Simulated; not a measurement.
# Optical spectrum of CrSe2 (model structure), level by level, part 2 of 2

Aim: to see which settings the spectrum of CrSe2 (model structure) depends on, and what each costs. The cell was made here by substitution or stacking, whether or not such a phase is known.

DFT, PBE, plane-wave PAW, default files, scalar-relativistic, independent-particle optical response without local fields.

So far. Step 4 (Line width, 0.3 eV): The strongest peak, at 1.77 eV before, now lies at 9.87 eV, at about the same cost. Step 6 (Spin-orbit coupling): The strongest peak goes from 1.77 to 1.78 eV, at 6.9 times the base run's time.

## Step 7: Functional PBEsol

Another local or semilocal functional on the same cell shows how much of the result is the choice of functional.

This step: DFT, PBEsol, plane-wave PAW, default files, scalar-relativistic, independent-particle optical response without local fields.

Contents of input.yaml:

```yaml
crystal:
  lattice:
    - [3.4491247183, 2.8e-09, 0.0]
    - [-1.7245623615, 2.9870296254, 0.0]
    - [0.0, 0.0, 17.99]
  atoms:
    - { symbol: Se, position: [0.0, 0.0, 0.4168819477] }
    - { symbol: Se, position: [0.6666666667, 0.3333333333, 0.5831180523] }
    - { symbol: Cr, position: [0.3333333333, 0.6666666667, 0.5], spin: 3.0 }
magnetization:
  spin_polarized: true
kpoints:
  mp_grid: { grid: [12, 12, 1] }
scf:
  occupations: { method: fermi_dirac, width: 0.05 }
hamiltonian:
  xc: pbesol
  pseudopotentials: { kind: paw }
output:
  optics:
    e_range: [0, 12]
    de: 0.05
    sigma: 0.1
    drude_damping: 0.05
    nscf_kmesh: { grid: [21, 21, 1] }
    bands: { spectra_wanted_up_to: 12 }
```

Command:

```sh
$ dft run input.yaml --threads 4 --pin off --max-ram 8192MiB --backend cpu --events-out ev --progress --plain --runs-dir out
```

Numbers of over 12 decimals in the logs are rounded to 6 here.

Output:

```text
[...]
Crystal: 3 atoms, lattice volume = 185.344 Å³
Basis set: ecut = 420 eV, 3577 PW (Γ)
Bands: 30, of which v1, the nominal top of the filled ones, is band 23 counted from 1 (22 counted from 0)
[...]
k-points: 19 of 144
[...]
SCF 1 converged in 12 iterations: F = -14198.742413 eV  dr2 = 4.82e-14
[...]
SCF converged after 12 iterations
Magnetization: 2.1276 μB (24.0638 up, 21.9362 down)
[...]
Free energy (F): -14198.742413 eV
[...]
Fermi energy:    -0.451250 eV
[...]
(head of the table of spectra)
# intraband_term = drude
# n_periodic_directions = 2
[...]
# eps1_interband_at_0_completed(xx yy zz) = 26.422596 26.422596 3.721498
# k_sum = mesh_cells
# eps2_relative_error = 0.0042
# drude_weight_relative_error = 0.0060
# eps1_interband_at_0_relative_error = 0.0161
# f_sum_interband_n_eff(xx yy zz) = 17.554774 17.554774 18.049468
# f_sum_interband_n_eff_momentum_only(xx yy zz) = 14.992561 14.992561 15.206583
# fermi_ev = -0.446254
# fermi_mp_grid = 21 21 1
# fermi_mp_shift = 0 0 0
# occupation_method = fermi_dirac
# smearing_width_ev = 5e-2
# drude_damping_ev = 5e-2
[...]
# drude_plasma_energy_ev(xx yy zz) = 1.750792 1.750792 0.000000
# f_sum_intraband_n_eff(xx yy zz) = 0.412035 0.412035 0.000000
# f_sum_n_eff(xx yy zz) = 17.966809 17.966809 18.049468 of n_electrons = 46.000000
```

It took 22 s on 4 threads of AMD EPYC 9R45, shared host; peak memory 2.1 GiB; 84 s of CPU time.

Numbers from this step:

| Item | Value |
| --- | --- |
| magnetization | 2.128 μB |
| absolute magnetization | 3.044 μB |
| site moments | -0.1593, -0.1593, 2.335 μB |
| strongest absorbance peak | 1.693 eV |
| peak absorbance | 16.66 % |
| bands summed | 56 |
| spectra valid up to | 17.58 eV |
| program's estimate of the k-sum error in Im epsilon | 0.42 % |
| electrons in the f-sum | 17.97 |

The absorbance of the free sheet has structure finer than the step of the table below, so its rows give means over 1 eV, whole bins alone (the curve runs from 0.3 to 12 eV). Peaks (eV: height): base run 1.8: 16.2, 2.7: 10.2, 3.5: 14.2, 6.5: 6.55, 10.0: 15.2; functional PBEsol 1.7: 16.6, 3.5: 14.0, 6.5: 6.49, 9.9: 15.0.

The runs together. Table of absorbance of the free sheet by photon energy; means over each step:

| photon energy (eV) | base run (%) | functional PBEsol (%) |
| --- | --- | --- |
| 1 | 3.22 | 3.60 |
| 2 | 10.7 | 10.7 |
| 3 | 9.76 | 9.87 |
| 4 | 11.2 | 11.0 |
| 5 | 7.39 | 7.45 |
| 6 | 5.19 | 5.39 |
| 7 | 5.53 | 5.67 |
| 8 | 7.88 | 8.43 |
| 9 | 12.1 | 12.5 |
| 10 | 14.0 | 13.7 |
| 11 | 10.5 | 10.2 |

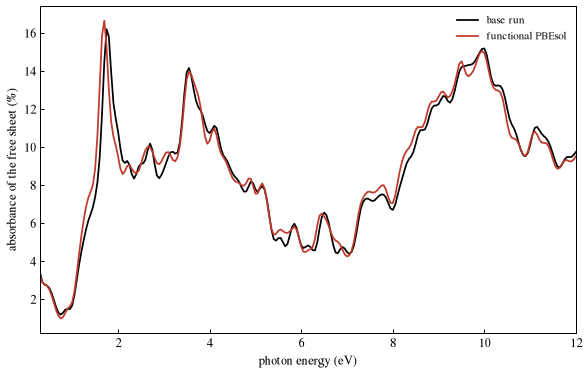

Absorbance of the free sheet, plotted against photon energy.

The strongest peak goes from 1.77 to 1.69 eV, at about the same cost.

## Step 8: Biaxial strain, x -4.0 %, y -4.0 %

Deforming the cell changes overlaps and with them gaps and oscillator strengths.

This step: DFT, PBE, plane-wave PAW, default files, scalar-relativistic, independent-particle optical response without local fields.

Edit input.yaml of step 7 so:

```diff
@@ -2,4 +2,4 @@
   lattice:
-    - [3.4491247183, 2.8e-09, 0.0]
-    - [-1.7245623615, 2.9870296254, 0.0]
+    - [3.3111597295, 2.7e-09, 0.0]
+    - [-1.6555798671, 2.8675484404, 0.0]
     - [0.0, 0.0, 17.99]
@@ -16,3 +16,3 @@
 hamiltonian:
-  xc: pbesol
+  xc: pbe
   pseudopotentials: { kind: paw }
```

Output:

```text
[...]
Crystal: 3 atoms, lattice volume = 170.813 Å³
Basis set: ecut = 420 eV, 3397 PW (Γ)
Bands: 30, of which v1, the nominal top of the filled ones, is band 23 counted from 1 (22 counted from 0)
[...]
k-points: 19 of 144
[...]
SCF 1 converged in 14 iterations: F = -14317.108780 eV  dr2 = 9.51e-14
[...]
SCF converged after 14 iterations
Magnetization: 2.1327 μB (24.0664 up, 21.9336 down)
[...]
Free energy (F): -14317.108780 eV
[...]
Fermi energy:    0.271175 eV
[...]
(head of the table of spectra)
# intraband_term = drude
# n_periodic_directions = 2
[...]
# eps1_interband_at_0_completed(xx yy zz) = 35.121323 35.121323 3.785335
# k_sum = mesh_cells
# eps2_relative_error = 0.0071
# drude_weight_relative_error = 0.0067
# eps1_interband_at_0_relative_error = 0.0196
# f_sum_interband_n_eff(xx yy zz) = 17.690487 17.690487 18.166112
# f_sum_interband_n_eff_momentum_only(xx yy zz) = 14.990408 14.990408 15.211030
# fermi_ev = 0.278324
# fermi_mp_grid = 21 21 1
# fermi_mp_shift = 0 0 0
# occupation_method = fermi_dirac
# smearing_width_ev = 5e-2
# drude_damping_ev = 5e-2
[...]
# drude_plasma_energy_ev(xx yy zz) = 1.800618 1.800618 0.000000
# f_sum_intraband_n_eff(xx yy zz) = 0.401652 0.401652 0.000000
# f_sum_n_eff(xx yy zz) = 18.092139 18.092139 18.166112 of n_electrons = 46.000000
```

Elapsed: 24 s, on 4 threads; peak memory 2 GiB; 93 s of CPU time.

This step gave:

```
magnetization                                       : 2.133 μB
absolute magnetization                              : 2.815 μB
site moments                                        : -0.1176, -0.1176, 2.207 μB
strongest absorbance peak                           : 10.14 eV
peak absorbance                                     : 16.12 %
bands summed                                        : 55
spectra valid up to                                 : 17.85 eV
program's estimate of the k-sum error in Im epsilon : 0.71 %
electrons in the f-sum                              : 18.09
```

The atoms keep their fractional positions in the strained cell; they aren't relaxed.

The absorbance of the free sheet has structure finer than the step of the table below, so its rows give means over 1 eV, whole bins alone (the curve runs from 0.3 to 12 eV). Peaks (eV: height): base run 1.8: 16.2, 2.7: 10.2, 3.5: 14.2, 6.5: 6.55, 10.0: 15.2; biaxial strain, x -4.0 %, y -4.0 % 1.4: 14.9, 2.1: 10.9, 3.0: 14.4, 3.8: 14.8, 10.2: 16.1.

The runs together. The absorbance of the free sheet by photon energy; means over each step:

| photon energy (eV) | base run (%) | biaxial strain, x -4.0 %, y -4.0 % (%) |
| --- | --- | --- |
| 1 | 3.22 | 4.84 |
| 2 | 10.7 | 9.44 |
| 3 | 9.76 | 10.0 |
| 4 | 11.2 | 12.1 |
| 5 | 7.39 | 9.32 |
| 6 | 5.19 | 6.59 |
| 7 | 5.53 | 5.63 |
| 8 | 7.88 | 8.47 |
| 9 | 12.1 | 11.7 |
| 10 | 14.0 | 14.5 |
| 11 | 10.5 | 12.1 |

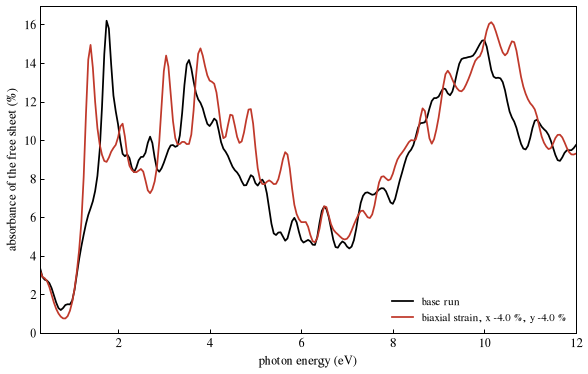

Absorbance of the free sheet, plotted against photon energy.

The strongest peak, at 1.77 eV before, now lies at 10.1 eV, at about the same cost.

## Step 9: Runs side by side

Missteps, static runs and runs along another axis are left out of this table.

Times are for 4 threads of AMD EPYC 9R45, shared host. The series side by side:

| no. | run | strongest absorbance peak (eV) | time | memory (GiB) |
| --- | --- | --- | --- | --- |
| 1 | spectrum | 1.766 | 21 s | 2.1 |
| 2 | line width, 0.3 eV | 9.868 | 20 s | 2.0 |
| 3 | spin-orbit coupling | 1.776 | 2.4 min | 3.0 |
| 4 | functional PBEsol | 1.693 | 22 s | 2.1 |
| 5 | biaxial strain, x -4.0 %, y -4.0 % | 10.14 | 24 s | 2.0 |

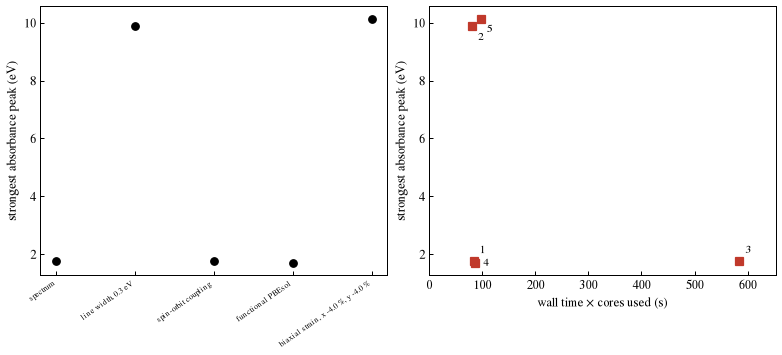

The series as plots; the last panel sets the first result against cost, with the runs numbered as in the table.

## Step 10: Outcome

| Item | Value |
| --- | --- |
| strongest absorbance peak | 1.77 eV |
| peak absorbance | 16.3 % |

In words: In the base run the highest peak of the absorbance, the carriers’ rise at the lowest energies apart, is 16.3 % of normally incident light, at 1.77 eV (E ∥ x, up to 12 eV). The carriers' damping of 0.05 eV is typed, not computed; it shapes the response at the lowest energies. The magnetic state comes from one start and need not be the lowest. In the base run the cell is 18.0 Å high, and the in-plane polarisability is (ε − 1) times that height over 4π; a run in another cell uses its own height. The Fermi-Dirac width of 0.05 eV acts as an electron temperature of 580 K in the carriers' term.

[Logs are printed without paths, hosts, clocks, repeated set-up lines and the standing remarks that a program may print on its own settings, such as how far it seeks lower states.]

[Hosts, paths, dates, database ids (printed as entryN), source tags and the programs' standing remarks are cut or masked in the printed files.]
